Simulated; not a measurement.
# Reflectivity of SiO₂

Quartz (SiO₂), space group P3₁21 (No. 152), with a = 4.916 Å and c = 5.409 Å. The program computed the response with r²SCAN, for independent particles, on a mesh of 6 × 6 × 5 k-points with the bands interpolated in between, with Gaussian lines of 0.17 eV full width. The curve follows from the dielectric function for the field along the optic axis.

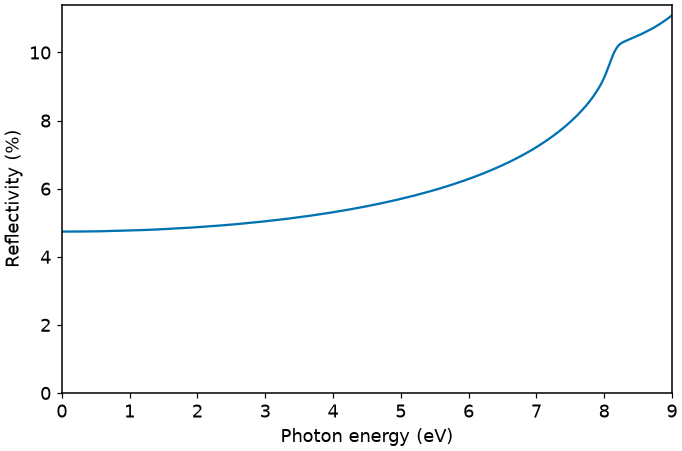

At normal incidence a surface in air reflects 4.9 % of light of 2.0 eV.

Excitons, which would raise the index near the gap, are left out. Local fields are left out too. The smallest gap of all, 6.64 eV, is indirect; the weak absorption that sets in there needs phonons and is missing here. r²SCAN as a rule gives too small a gap, and with it too large a refractive index.

The run (SCF, optical response and bands, r2SCAN, SiO2, 9 atoms, k-mesh 5×5×4, cutoff 500 eV, dense mesh 6×6×5) took 37 s on 8 threads of Arm Neoverse V1, shared host.
